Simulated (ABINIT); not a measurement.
# Which band structure is which?

LiCl and RbCl in one structure type (Fm3̄m), both from an LDA calculation by ABINIT. They differ in one element alone, Li and Rb, which stand in one column of the periodic table. Each panel has its zero at its own valence-band top.

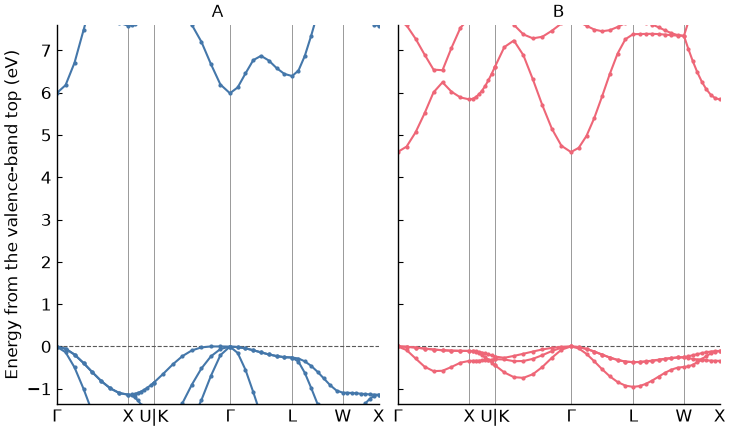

**Which panel shows which compound? The gap falls down the column in these runs.**

A is LiCl and B is RbCl.

```
compound  a (Å)  gap on the path (eV)           kind                                     valence top  conduction bottom
    LiCl   5.13                  5.99  nearly direct  between Γ and K (about 25 % of the way from Γ)                  Γ
    RbCl   6.55                  4.59         direct                                               Γ                  Γ
```

LiCl is nearly direct and RbCl is direct.

Measured cost of this study's runs, whether or not they are used above (ABINIT, LDA, 2 atoms), on shared hosts:

| run | formula | k-mesh | cutoff | hardware | wall time |
| --- | --- | --- | --- | --- | --- |
| SCF | LiCl | 8×8×8 | 33 Ha | 1 thread of Arm Neoverse V1 | 15 s |
| bands | LiCl | – | 33 Ha | 1 thread of Arm Neoverse V1 | 15 s |
| SCF | RbCl | 6×6×6 | 24 Ha | 4 MPI ranks of Arm Neoverse V2 | 5.5 s |
| bands | RbCl | – | 24 Ha | 4 MPI ranks of Arm Neoverse V2 | 9.2 s |

Each time is that of one step. Some steps read the files of earlier runs, which need not all be listed here.
